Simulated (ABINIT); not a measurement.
Related calculations, starting from WO3 (Pm-3m).

The structure is cubic, space group Pm-3m (No. 221). The conventional cell has a = 3.806 Å, b = 3.806 Å, c = 3.806 Å, α = 90.00°, β = 90.00°, γ = 90.00°. W has 6 O at 1.90 Å nearest. Nearest to O lie 2 W at 1.90 Å. Farther neighbours and most contacts between anions are not listed.

```
W O
1.0
     3.80620    0.00000    0.00000
     0.00000    3.80620    0.00000
     0.00000    0.00000    3.80620
W O
1 3
Direct
  0.00000 0.00000 0.00000
  0.00000 0.00000 0.50000
  0.00000 0.50000 0.00000
  0.50000 0.00000 0.00000
```

The cell and positions are those that the Materials Project relaxed with its own functionals (PBE, PBE+U or r2SCAN), kept fixed. Spin-orbit coupling is left out unless a run names it.

One G0W0 run on PBEsol (4×4×4 mesh, 205 bands, screening to 179.6 eV, Godby-Needs plasmon pole) corrected all points of the mesh. The rows give the lowest empty level at some of them and its correction, each set counted from its own valence top. Program: ABINIT 10.8.3.

```csv
k point,PBEsol level (eV),correction (eV)
"(0.500, 0.000, 0.000)",0.6411,0.748
"(0.250, 0.250, 0.000)",2.532,0.826
"(0.500, 0.250, 0.000)",2.627,0.841
"(0.250, 0.250, 0.250)",3.297,0.837
"(0.500, 0.250, 0.250)",3.498,0.884
"(0.500, 0.500, 0.000)",4.12,0.985
"(0.500, 0.500, 0.500)",5.511,1.011
```

Question: Fit the values against the PBEsol level by a straight line and predict the withheld point, (0.500, 0.500, 0.250) (PBEsol level = 4.655). How good is the prediction?

Least squares: the means are x = 3.175 and y = 0.876 eV; Σ(x − x̄)(y − ȳ) = 0.7928 and Σ(x − x̄)² = 13.6, so the slope is 0.05829.

correction: 0.691 +0.0583 x eV, with an r.m.s. residual of 0.029 eV. It predicts 0.962 eV; the run gave 0.982 eV, a miss of +0.020 eV, 8 % of the range of the series. The prediction is good.

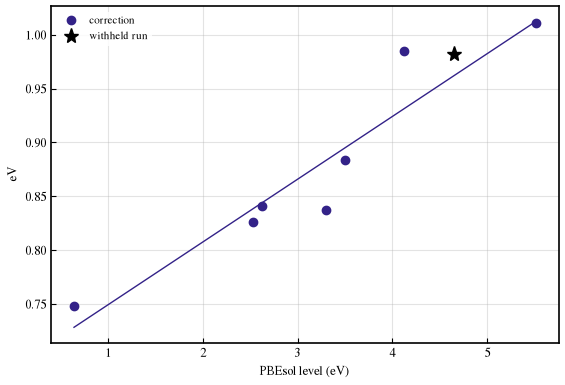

The fit and the withheld run.

A rigid shift has slope zero. Here the lowest empty band is stretched by 5.8 %, and over these points the correction spans 0.26 eV.

Limits: not at the basis limit; no spin-orbit coupling; coarse k mesh.

Measured cost of this study's runs, whether or not they are used above (ABINIT, PBEsol, WO3, 4 atoms, cutoff 36 Ha), all on 4 MPI ranks of Arm Neoverse V1, shared host:

| run | k-mesh | bands | screening cutoff | frequencies | wall time |
| --- | --- | --- | --- | --- | --- |
| SCF | 6×6×6 | – | – | – | 21 s |
| states at fixed density | 4×4×4 | 213 | – | – | 2.2 min |
| screening | 4×4×4 | 205 | 6.6 Ha | plasmon pole | 2.2 min |
| G0W0 self-energy | 4×4×4 | 205 | 6.6 Ha | plasmon pole | 15 min |

Each time is that of one step. Some steps read the files of earlier runs, which need not all be listed here.

[Paths, hosts, dates, memory and timing lines, banners, echoed tables and standing remarks are left out of the program output.]

[Logs are printed without paths, hosts, clocks, repeated set-up lines and the standing remarks that a program may print on its own settings, such as how far it seeks lower states.]

[Runs of the session that timed out or met a known fault of the program may be left out.]

[Hosts, paths, dates, database ids (printed as entryN), source tags and the programs' standing remarks are cut or masked in the printed files.]

[G0W0 gaps are taken among the corrected bands and points alone; a level outside them can change the order at an edge.]

[Where the unnamed code stands beside ABINIT at settings called matched, ABINIT's density can come from a denser mesh and the files from another edition; pairs whose starting gaps differed by over 0.03 eV were left out, so agreement reads better than it is.]
